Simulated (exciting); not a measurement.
# LiBr: the Br K edge from the Bethe–Salpeter equation

Aim: the Br K absorption edge of LiBr with the electron–hole interaction treated explicitly, and what each term of the kernel does.

Program: exciting sodium. Level of theory: X-ray absorption, core-level Bethe-Salpeter equation, exchange and statically screened direct term, Tamm-Dancoff, all-electron LAPW+lo PBEsol. Results are calculated unless marked as measured.

## 1. Starting point

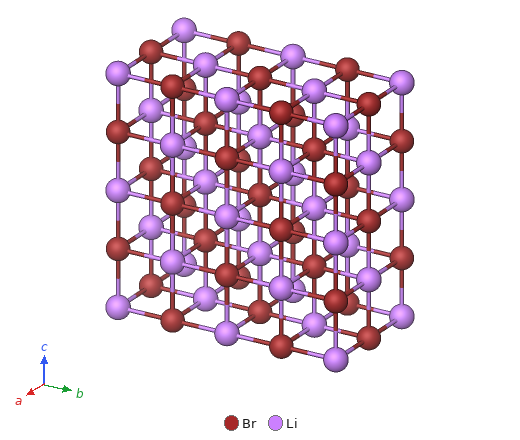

The starting structure, seen from a free direction (bromine red, lithium purple). 1×2×2 cells are drawn. This picture shows the conventional cell, with its axes. Some periodic images of atoms are drawn too.

Structure file:

```xyz
2
Lattice="0.0000 2.7506 2.7506 2.7506 0.0000 2.7506 2.7506 2.7506 0.0000" Properties=species:S:1:pos:R:3 pbc="T T T"
Br    2.7506    2.7506    2.7506
Li    0.0000    0.0000    0.0000
```

Differences between curves are given as r.m.s. difference over r.m.s. height.

## 2. Ground state

The species files are the program's own, with muffin-tin radii set in the input.

Contents of input.xml:

```
<input>
  <title>LiBr</title>
  <structure speciespath="." autormt="false" epslat="1.0e-5">
    <crystal>
      <basevect>0.0000000000 5.1979751637 5.1979751637</basevect>
      <basevect>5.1979751637 0.0000000000 5.1979751637</basevect>
      <basevect>5.1979751637 5.1979751637 0.0000000000</basevect>
    </crystal>
    <species speciesfile="Br.xml" rmt="2.300">
      <atom coord="0.5000000000 0.5000000000 0.5000000000"/>
    </species>
    <species speciesfile="Li.xml" rmt="2.300">
      <atom coord="0.0000000000 0.0000000000 0.0000000000"/>
    </species>
  </structure>
  <groundstate do="fromscratch" xctype="GGA_PBE_SOL" ngridk="4 4 4" rgkmax="7" gmaxvr="14" nempty="8" swidth="0.001" maxscl="100" epsengy="1e-5"/>
</input>
```

Started as:

```
> OMP_NUM_THREADS=1 mpirun -n 2 exciting
```

The log of the run:

```text
EXCITING SODIUM started
********************************************************************************
* Ground-state run starting from atomic densities                              *
********************************************************************************
+ Starting initialization                                                      +
 Lattice vectors (cartesian) :
      0.0000000000      5.1979751637      5.1979751637
      5.1979751637      0.0000000000      5.1979751637
      5.1979751637      5.1979751637      0.0000000000
 Reciprocal lattice vectors (cartesian) :
     -0.6043877769      0.6043877769      0.6043877769
      0.6043877769     -0.6043877769      0.6043877769
      0.6043877769      0.6043877769     -0.6043877769
 Unit cell volume                           :     280.8876184609
 Brillouin zone volume                      :       0.8830941527
 Species :    1 (Br)
     parameters loaded from                 :    Br.xml
     name                                   :    bromine
     nuclear charge                         :     -35.00000000
     electronic charge                      :      35.00000000
     atomic mass                            :  145656.08150000
     muffin-tin radius                      :       2.30000000
     # of radial points in muffin-tin       :     350
     atomic positions (lattice) :
       1 :   0.00000000  0.00000000  0.00000000
 Species :    2 (Li)
     parameters loaded from                 :    Li.xml
     name                                   :    lithium
     nuclear charge                         :      -3.00000000
     electronic charge                      :       3.00000000
     atomic mass                            :   12652.66897000
     muffin-tin radius                      :       2.30000000
     # of radial points in muffin-tin       :     250
     atomic positions (lattice) :
       1 :   0.50000000  0.50000000  0.50000000
 Total number of atoms per unit cell        :       2
 Spin treatment                             :    spin-unpolarised
 Number of Bravais lattice symmetries       :      48
 Number of crystal symmetries               :      48
 k-point grid                               :       4    4    4
 Total number of k-points                   :       8
 k-point set is reduced with crystal symmetries
 R^MT_min * |G+k|_max (rgkmax)              :       7.00000000
 Species with R^MT_min                      :       1 (Br)
 Maximum |G+k| for APW functions            :       3.04347826
 Maximum |G| for potential and density      :      14.00000000
 G-vector grid sizes                        :      36    36    36
 Total number of G-vectors                  :   13107
 Maximum angular momentum used for
     APW functions                          :       8
     computing H and O matrix elements      :       8
     potential and density                  :       8
     inner part of muffin-tin               :       2
 Total nuclear charge                       :     -38.00000000
 Total electronic charge                    :      38.00000000
 Total core charge                          :      18.00000000
 Total valence charge                       :      20.00000000
 Number of empty states                     :       8
 Total number of valence states             :      19
 Maximum Hamiltonian size                   :     161
 Maximum number of plane-waves              :     144
 Total number of local-orbitals             :      17
 Exchange-correlation type                  :      22
     PBEsol, Phys. Rev. Lett. 100, 136406 (2008)
     Generalised gradient approximation (GGA)
 Smearing scheme                            :    Gaussian
 Smearing width                             :       0.00100000
 Using multisecant Broyden potential mixing
+ Ending initialization                                                        +
********************************************************************************
* Groundstate module started                                                   *
********************************************************************************
 Output level for this task is set to normal
+ Self-consistent loop started                                                 +
 Density and potential initialised from atomic data
+ SCF iteration number :    1                                                  +
 Total energy                               :     -2613.67548231
 _______________________________________________________________
 Fermi energy                               :         0.09584532
 Kinetic energy                             :      2677.31098728
 Coulomb energy                             :     -5198.56734590
 Exchange energy                            :       -90.36226060
 Correlation energy                         :        -2.05686309
 DOS at Fermi energy (states/Ha/cell)       :         0.00000000
 Electron charges :
     core                                   :        18.00000000
     core leakage                           :         0.00004763
     valence                                :        20.00000000
     interstitial                           :         2.42049569
     charge in muffin-tin spheres :
                  atom     1    Br          :        33.29849010
                  atom     2    Li          :         2.28101421
     total charge in muffin-tins            :        35.57950431
     total charge                           :        38.00000000
 Estimated fundamental gap                  :         0.17808567
        valence-band maximum at    1      0.0000  0.0000  0.0000
     conduction-band minimum at    1      0.0000  0.0000  0.0000
[... further iterations ...]
| Convergence targets achieved. Performing final SCF iteration                 +
 Total energy                               :     -2612.51593528
 _______________________________________________________________
 Fermi energy                               :         0.10509254
 Kinetic energy                             :      2678.14684954
 Coulomb energy                             :     -5198.26829884
 Exchange energy                            :       -90.33798360
 Correlation energy                         :        -2.05650238
 DOS at Fermi energy (states/Ha/cell)       :         0.00000000
 Electron charges :
     core                                   :        18.00000000
     core leakage                           :         0.00004772
     valence                                :        20.00000000
     interstitial                           :         2.45953518
     charge in muffin-tin spheres :
                  atom     1    Br          :        33.24903417
                  atom     2    Li          :         2.29143066
     total charge in muffin-tins            :        35.54046482
     total charge                           :        38.00000000
 Estimated fundamental gap                  :         0.17547930
        valence-band maximum at    1      0.0000  0.0000  0.0000
     conduction-band minimum at    1      0.0000  0.0000  0.0000
+ Self-consistent loop stopped                                                 +
 STATE.OUT is written
********************************************************************************
* Groundstate module stopped                                                   *
********************************************************************************
 Total time spent (seconds)                 :        19.11
- CAUTION! Warnings have been written in file WARNING.OUT !                    -
| EXCITING SODIUM stopped                                                      =
```

It took 21 s on 2 MPI ranks of Arm Neoverse V2, shared host.

The warnings file holds hints only, no warning.

The mesh shows a gap of 4.78 eV. Core levels (Dirac, from the valence top):

```tsv
atom	level	energy (eV)
Br	2s1/2	-1723.1
Br	2p1/2	-1551.3
Br	2p3/2	-1503.8
Br	3s1/2	-229.7
Br	3p1/2	-170.0
Br	3p3/2	-163.1
```

## 3. A richer basis for the empty states

Each species file gets more local orbitals, built from u and its energy derivative at 0.15 Ha and u at 0.9 Ha.

input.xml is that of step 2.

Contents of SPECIES.xml, added lines:

```
<lo l="L">  <!-- L = 0, 1, 2 -->
  <wf matchingOrder="0" trialEnergy="0.1500" searchE="false"/>
  <wf matchingOrder="1" trialEnergy="0.1500" searchE="false"/>
  <wf matchingOrder="0" trialEnergy="0.9000" searchE="false"/>
</lo>
```

Started as:

```
> OMP_NUM_THREADS=1 mpirun -n 2 exciting
```

The log of the run:

```text
EXCITING SODIUM started
********************************************************************************
* Ground-state run starting from atomic densities                              *
********************************************************************************
+ Starting initialization                                                      +
[... lattice and species ...]
 Spin treatment                             :    spin-unpolarised
 Number of Bravais lattice symmetries       :      48
[...]
+ Self-consistent loop stopped                                                 +
 STATE.OUT is written
********************************************************************************
* Groundstate module stopped                                                   *
********************************************************************************
 Total time spent (seconds)                 :        12.03
- CAUTION! Warnings have been written in file WARNING.OUT !                    -
| EXCITING SODIUM stopped                                                      =
[key lines of the parts left out:]
Total energy                               :     -2612.51627531
Fermi energy                               :         0.10542502
```

Run time: 14 s. Hardware: 2 MPI ranks.

Against the first ground state the total energy moves by -5 meV an atom and the gap by -0.01 eV.

[end of part 1 of 2]

[Banner, clock and machine lines of the logs are left out without a mark of their own.]

[Logs are printed without paths, hosts, clocks, repeated set-up lines and the standing remarks that a program may print on its own settings, such as how far it seeks lower states.]

[Hosts, paths, dates, database ids (printed as entryN), source tags and the programs' standing remarks are cut or masked in the printed files.]
